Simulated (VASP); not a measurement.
# Where the states of NiS lie

NiS, hexagonal, space group P6₃/mmc (No. 194); a = 3.460 Å and c = 5.384 Å. An r²SCAN calculation by VASP (11 × 11 × 6 k-points). The cell was relaxed with r²SCAN. Zero is the top of the valence band.

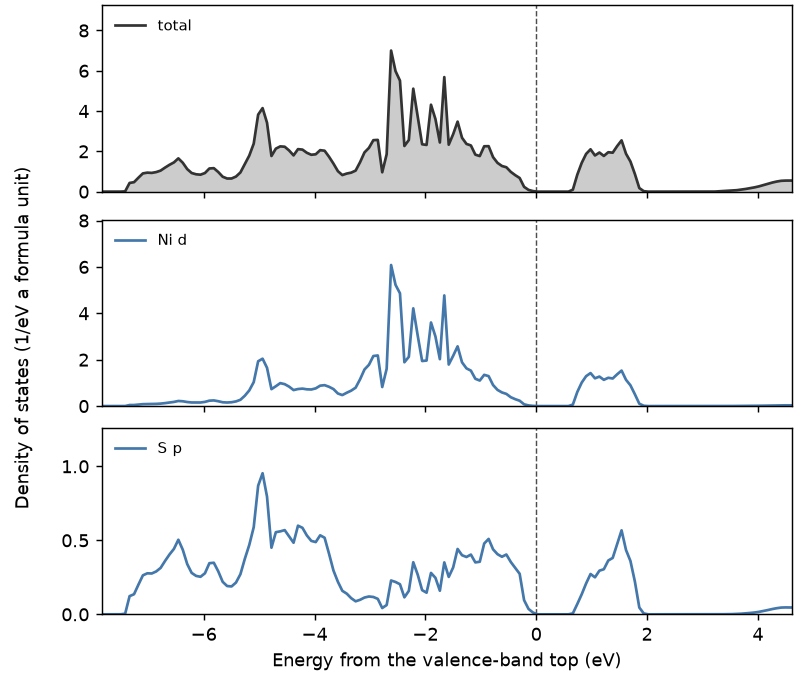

On the mesh of the run the filled and the empty states are 0.61 eV apart. From about −7.3 eV up to zero the filled states follow one another without a break and hold 14 electrons a formula unit; taken together they are mostly Ni d (about 60 %), then S p (15 %). The run's other 2 electrons a formula unit lie deeper. In the first eV above the gap the states are mostly Ni d (about 65 %), then S p (15 %). r²SCAN without a Hubbard U tends to shrink the gaps of compounds with localised d electrons. The moments, up to 1.1 μB an atom, cancel, and both spins have the same total. The cell that ran holds 4 atoms. The curves by orbital and the shares of the total count only what lies inside spheres round the atoms; the rest lies between them. NiS is reported in other crystal structures too.

Run time: 31 s on 8 MPI ranks of Intel Xeon 6975P-C (Granite Rapids), shared host (VASP, SCF and DOS, r2SCAN, spin-polarised, NiS, 4 atoms, k-mesh 11×11×6, cutoff 400 eV).
